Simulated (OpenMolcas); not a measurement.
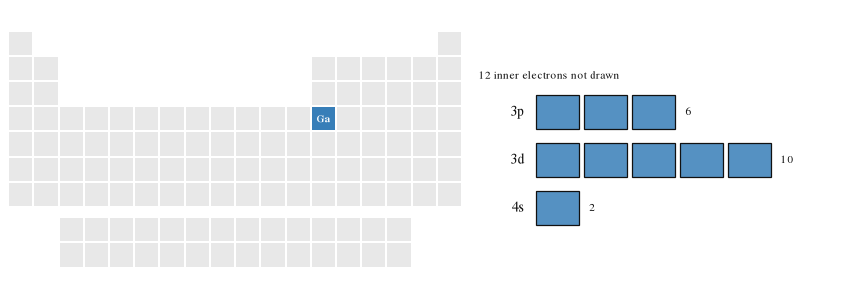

*Left, the place of gallium in the periodic table; right, the outer shells of the leading configuration of the lowest level: a box for each of the 2l + 1 orbitals, shaded by the share of the shell that is filled, with the electron count at the right.*

# Multiconfigurational calculation for Ga⁺

- system: Ga⁺.
- method: state-averaged SS-RASPT2, IPEA shift 0.25, sigma2 shift 0.3 hartree, closed shells 3d correlated, active space 2 electrons in the shells 4s 4p 4d; RAS3 4d with at most 2 electrons, basis ANO-RCC-VQZP, DKH2 scalar Hamiltonian, spin-orbit coupling by RASSI with atomic mean-field integrals (OpenMolcas)

The input:
```
&GATEWAY
Coord
1

Ga 0.0 0.0 0.0
Basis=ANO-RCC-VQZP
Group=XYZ
NoMove
AngMom=0.0 0.0 0.0
AMFI
&SEWARD
&RASSCF
FileOrb=start.orb
Symmetry=1
Spin=3
nActEl=2 0 0
Inactive=8 6
Ras2=1 3
CIRoot=3 3 1
SDav=3
CIMx=300
Iter=120 100
PrWF=0.3
OrbListing=Nothing
MaxOrb=0
Atom
>>> COPY $Project.JobIph JOBPRE
&RASSCF
FileOrb=start.orb
Symmetry=1
Spin=3
nActEl=2 0 2
Inactive=8 6
Ras2=1 3
Ras3=5 0
CIRoot=3 3 1
SDav=18
CIMx=300
Iter=120 100
PrWF=0.3
OrbListing=Nothing
MaxOrb=0
Thrs=2.0e-7 1.0e-1 5.0e-4
Atom
>>> COPY $Project.JobIph JOB001
&RASSCF
FileOrb=start.orb
Symmetry=1
Spin=1
nActEl=2 0 2
Inactive=8 6
Ras2=1 3
Ras3=5 0
CIRoot=7 7 1
SDav=27
CIMx=300
Iter=120 100
PrWF=0.3
OrbListing=Nothing
MaxOrb=0
Thrs=2.0e-7 1.0e-1 5.0e-4
Atom
>>> COPY $Project.JobIph JOB002
&RASSCF
FileOrb=start.orb
Symmetry=2
Spin=3
nActEl=2 0 2
Inactive=8 6
Ras2=1 3
Ras3=5 0
CIRoot=3 3 1
SDav=18
CIMx=300
Iter=120 100
PrWF=0.3
OrbListing=Nothing
MaxOrb=0
Thrs=2.0e-7 1.0e-1 5.0e-4
Atom
>>> COPY $Project.JobIph JOB003
&RASSCF
FileOrb=start.orb
Symmetry=2
Spin=1
nActEl=2 0 2
Inactive=8 6
Ras2=1 3
Ras3=5 0
CIRoot=3 3 1
SDav=18
CIMx=300
Iter=120 100
PrWF=0.3
OrbListing=Nothing
MaxOrb=0
Thrs=2.0e-7 1.0e-1 5.0e-4
Atom
>>> COPY $Project.JobIph JOB004
&RASSI
NrOfJobIphs=4 3 7 3 3
1 2 3
1 2 3 4 5 6 7
1 2 3
1 2 3
IphNames
JOB001
JOB002
JOB003
JOB004
EJob
SpinOrbit
DIPRint=1.0
SOCoupling=1000.0
Subsets=2
MEES
Property=10
'ANGMOM' 1 'ANGMOM' 2 'ANGMOM' 3 'MLTPL  1' 1 'MLTPL  1' 2 'MLTPL  1' 3
'AMFI' 1 'AMFI' 2 'AMFI' 3 'MLTPL  2' 6
SOProperty=3
'ANGMOM' 1 'ANGMOM' 2 'ANGMOM' 3
>>> COPY JOB001 $Project.JobIph
&CASPT2
Multistate=3 1 2 3
Frozen=3 6
IPEA=0.25
Sig2=0.3
MaxIter=60
WThr=0.0 0.3 0.05
PrWF=0.5
NoMix
>>> COPY JOB002 $Project.JobIph
&CASPT2
Multistate=7 1 2 3 4 5 6 7
Frozen=3 6
IPEA=0.25
Sig2=0.3
MaxIter=60
WThr=0.0 0.3 0.05
PrWF=0.5
NoMix
>>> COPY JOB003 $Project.JobIph
&CASPT2
Multistate=3 1 2 3
Frozen=3 6
IPEA=0.25
Sig2=0.3
MaxIter=60
WThr=0.0 0.3 0.05
PrWF=0.5
NoMix
>>> COPY JOB004 $Project.JobIph
&CASPT2
Multistate=3 1 2 3
Frozen=3 6
IPEA=0.25
Sig2=0.3
MaxIter=60
WThr=0.0 0.3 0.05
PrWF=0.5
NoMix
```

The file start.orb holds starting orbitals from an earlier step. A driver script formed the levels outside the program, from RASSI's spin-orbit matrix and the CASPT2 energies (for multi-state variants, the effective Hamiltonian), averaged over the components of each term or state. The log and the time are those of the CASPT2 step.

Log (extracts):
```
--- CASPT2 ---
Orbital specifications:
      -----------------------

      Symmetry species                           1   2
                                                ag  au
      Frozen orbitals                            3   6
      Inactive orbitals                          5   0
      Active orbitals                            6   3
      Secondary orbitals                        22  23
      Deleted orbitals                           0   0
      Number of basis functions                 36  32
Type of calculation                        MS-CASPT2
      Fock operator                              state-specific
      IPEA shift                                 0.25
      Real shift                                 0.00
      Imaginary shift                            0.00
      Sigma^2 regularizer                        0.30
      The input orbitals will be transformed to quasi-canonical
Reference energy:       -1941.4567941802
      E2 (Non-variational):      -0.4271144945
      Shift correction:          -0.0000005277
      E2 (Variational):          -0.4271150222
      Total energy:           -1941.8839092024
      Residual norm:              0.0000006080
      Reference weight:           0.95618
      Contributions to the CASPT2 correlation energy
      Active & Virtual Only:         -0.0008877662
      One Inactive Excited:          -0.0369465462
      Two Inactive Excited:          -0.3892801821
Reference energy:       -1941.4567941802
      E2 (Non-variational):      -0.4271144898
      Shift correction:          -0.0000005277
      E2 (Variational):          -0.4271150175
      Total energy:           -1941.8839091977
      Residual norm:              0.0000006080
      Reference weight:           0.95618
      Contributions to the CASPT2 correlation energy
      Active & Virtual Only:         -0.0008877661
      One Inactive Excited:          -0.0369465416
      Two Inactive Excited:          -0.3892801821
::    CASPT2 Root  1     Total energy:  -1941.88390920
::    CASPT2 Root  2     Total energy:  -1941.88390920
::    CASPT2 Root  3     Total energy:  -1941.88390921
::    MS-CASPT2 Root  1     Total energy:  -1941.88390921
::    MS-CASPT2 Root  2     Total energy:  -1941.88390920
::    MS-CASPT2 Root  3     Total energy:  -1941.88390920
--- CASPT2 ---
Orbital specifications:
      -----------------------

      Symmetry species                           1   2
                                                ag  au
      Frozen orbitals                            3   6
      Inactive orbitals                          5   0
      Active orbitals                            6   3
      Secondary orbitals                        22  23
      Deleted orbitals                           0   0
      Number of basis functions                 36  32
Type of calculation                        MS-CASPT2
      Fock operator                              state-specific
      IPEA shift                                 0.25
      Real shift                                 0.00
      Imaginary shift                            0.00
      Sigma^2 regularizer                        0.30
      The input orbitals will be transformed to quasi-canonical
Reference energy:       -1941.9552702722
      E2 (Non-variational):      -0.4520626788
      Shift correction:          -0.0000026259
      E2 (Variational):          -0.4520653047
      Total energy:           -1942.4073355770
      Residual norm:              0.0000000655
      Reference weight:           0.95025
      Contributions to the CASPT2 correlation energy
      Active & Virtual Only:         -0.0070858945
      One Inactive Excited:          -0.0539855230
      Two Inactive Excited:          -0.3909912614
Reference energy:       -1941.4868043300
      E2 (Non-variational):      -0.4197545553
      Shift correction:          -0.0000570174
      E2 (Variational):          -0.4198115728
      Total energy:           -1941.9066159028
      Residual norm:              0.0000001101
      Reference weight:           0.95759
      Contributions to the CASPT2 correlation energy
      Active & Virtual Only:         -0.0010272588
      One Inactive Excited:          -0.0302754741
      Two Inactive Excited:          -0.3884518224
::    CASPT2 Root  1     Total energy:  -1942.40733558
::    CASPT2 Root  2     Total energy:  -1941.90661590
::    CASPT2 Root  3     Total energy:  -1941.90670030
::    CASPT2 Root  4     Total energy:  -1941.90670019
::    CASPT2 Root  5     Total energy:  -1941.90670034
::    CASPT2 Root  6     Total energy:  -1941.90668936
::    CASPT2 Root  7     Total energy:  -1941.79723483
::    MS-CASPT2 Root  1     Total energy:  -1942.40845724
::    MS-CASPT2 Root  2     Total energy:  -1941.90677535
::    MS-CASPT2 Root  3     Total energy:  -1941.90671285
::    MS-CASPT2 Root  4     Total energy:  -1941.90670033
::    MS-CASPT2 Root  5     Total energy:  -1941.90668695
::    MS-CASPT2 Root  6     Total energy:  -1941.90653075
::    MS-CASPT2 Root  7     Total energy:  -1941.79611304
--- CASPT2 ---
Orbital specifications:
      -----------------------

      Symmetry species                           1   2
                                                ag  au
      Frozen orbitals                            3   6
      Inactive orbitals                          5   0
      Active orbitals                            6   3
      Secondary orbitals                        22  23
      Deleted orbitals                           0   0
      Number of basis functions                 36  32
Type of calculation                        MS-CASPT2
      Fock operator                              state-specific
      IPEA shift                                 0.25
      Real shift                                 0.00
      Imaginary shift                            0.00
      Sigma^2 regularizer                        0.30
      The input orbitals will be transformed to quasi-canonical
Reference energy:       -1941.7596588938
      E2 (Non-variational):      -0.4335976288
      Shift correction:          -0.0000004301
      E2 (Variational):          -0.4335980589
      Total energy:           -1942.1932569527
      Residual norm:              0.0000001299
      Reference weight:           0.95544
      Contributions to the CASPT2 correlation energy
      Active & Virtual Only:         -0.0011172183
      One Inactive Excited:          -0.0407441038
      Two Inactive Excited:          -0.3917363067
Reference energy:       -1941.7596588938
      E2 (Non-variational):      -0.4335974153
      Shift correction:          -0.0000004301
      E2 (Variational):          -0.4335978454
      Total energy:           -1942.1932567392
      Residual norm:              0.0000001299
      Reference weight:           0.95544
      Contributions to the CASPT2 correlation energy
      Active & Virtual Only:         -0.0011172192
      One Inactive Excited:          -0.0407438894
      Two Inactive Excited:          -0.3917363067
::    CASPT2 Root  1     Total energy:  -1942.19325695
::    CASPT2 Root  2     Total energy:  -1942.19325674
::    CASPT2 Root  3     Total energy:  -1942.19325674
::    MS-CASPT2 Root  1     Total energy:  -1942.19325695
::    MS-CASPT2 Root  2     Total energy:  -1942.19325674
::    MS-CASPT2 Root  3     Total energy:  -1942.19325674
--- CASPT2 ---
Orbital specifications:
      -----------------------

      Symmetry species                           1   2
                                                ag  au
      Frozen orbitals                            3   6
      Inactive orbitals                          5   0
      Active orbitals                            6   3
      Secondary orbitals                        22  23
      Deleted orbitals                           0   0
      Number of basis functions                 36  32
Type of calculation                        MS-CASPT2
      Fock operator                              state-specific
      IPEA shift                                 0.25
      Real shift                                 0.00
      Imaginary shift                            0.00
      Sigma^2 regularizer                        0.30
      The input orbitals will be transformed to quasi-canonical
Reference energy:       -1941.6395876994
      E2 (Non-variational):      -0.4482323176
      Shift correction:          -0.0000582791
      E2 (Variational):          -0.4482905966
      Total energy:           -1942.0878782960
      Residual norm:              0.0000001599
      Reference weight:           0.94934
      Contributions to the CASPT2 correlation energy
      Active & Virtual Only:         -0.0069567748
      One Inactive Excited:          -0.0504279823
      Two Inactive Excited:          -0.3908475605
Reference energy:       -1941.6395876993
      E2 (Non-variational):      -0.4482324321
      Shift correction:          -0.0000582803
      E2 (Variational):          -0.4482907125
      Total energy:           -1942.0878784118
      Residual norm:              0.0000001599
      Reference weight:           0.94934
      Contributions to the CASPT2 correlation energy
      Active & Virtual Only:         -0.0069567820
      One Inactive Excited:          -0.0504280896
      Two Inactive Excited:          -0.3908475605
::    CASPT2 Root  1     Total energy:  -1942.08787830
::    CASPT2 Root  2     Total energy:  -1942.08787841
::    CASPT2 Root  3     Total energy:  -1942.08787840
::    MS-CASPT2 Root  1     Total energy:  -1942.08787841
::    MS-CASPT2 Root  2     Total energy:  -1942.08787840
::    MS-CASPT2 Root  3     Total energy:  -1942.08787830
```

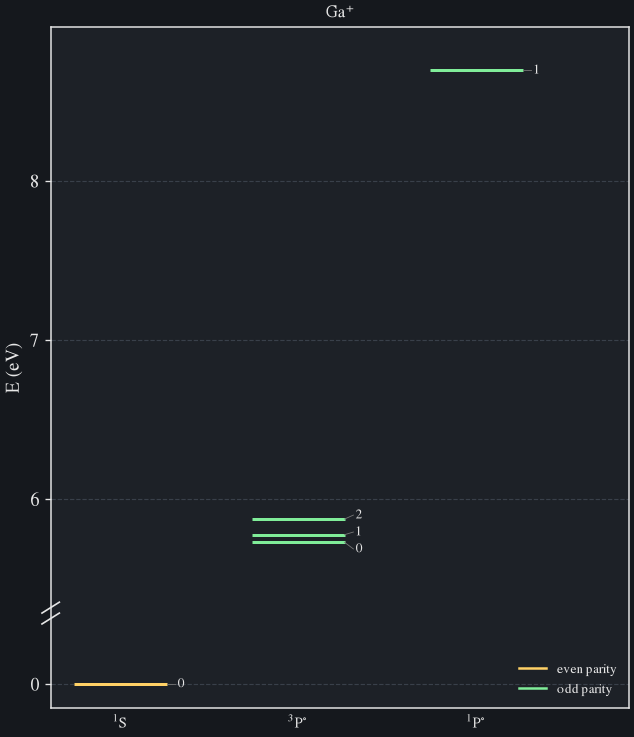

*Level diagram of Ga⁺.*

The lowest level is 4s² ¹S₀. The first excited level, 4s 4p ³P°₀, lies at 5.73 eV. It is also the lowest level of opposite parity. The leading LS term holds 100 % of a level on average.

```tsv
Configuration	Level	E (eV)	LS purity (%)
4s²	¹S₀	0	100
4s 4p	³P°₀	5.728	100
4s 4p	³P°₁	5.776	100
4s 4p	³P°₂	5.874	100
4s 4p	¹P°₁	8.694	100
```

Results in brief:

```tsv
quantity	value
outcome	converged
lowest level	4s² ¹S₀
first excited level	4s 4p ³P°₀, 46,202 cm⁻¹ (measured: 47,368)
energy of the lowest spin-free term	−1942.40734 hartree
energy of the lowest spin-orbit level	−1942.40734 hartree
CASPT2 correlation energy	−0.4521 hartree
largest spread among components of a term	18.5 cm⁻¹
lowest reference weight	0.944
hardware	1 CPU thread, shared host
wall time	6.3 s
```

Remarks:

The run is of multi-state type; this report uses its single-state energies. To bear in mind: extra active shells serve correlation only, their own levels not computed; only configurations of the active space are included.
